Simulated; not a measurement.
# TiCl₃: which moments are parallel?

TiCl₃, trigonal, space group R3̄ (No. 148). Collinear spins, LDA+U. Red arrows stand for moments up, blue ones for moments down; the arrows' direction in space is only a way to draw them. Other atoms are drawn small. Thin lines mark a cell that repeats in the calculation.

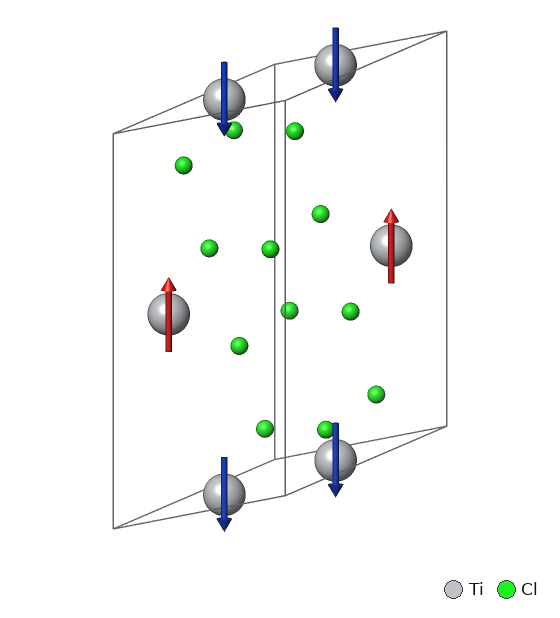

The Ti atoms carry 0.84 μB each, as the program attributes them to the atoms. Counted once each, as many moments point up as down, so the order is antiferromagnetic; the picture shows some atoms more than once. Seen from any one Ti atom, all three Ti at 3.53 Å are parallel; the one Ti at 5.83 Å is antiparallel; all six Ti at 6.12 Å are parallel. Whether this order is the lowest in energy takes runs of other orders to tell.

Cost of the run (SCF, LDA+U, spin-polarised, TiCl3, 16 atoms, k-mesh 3×6×6, cutoff 420 eV): 67 s of wall time on 4 threads of Intel Xeon Platinum 8488C (Sapphire Rapids), shared host.
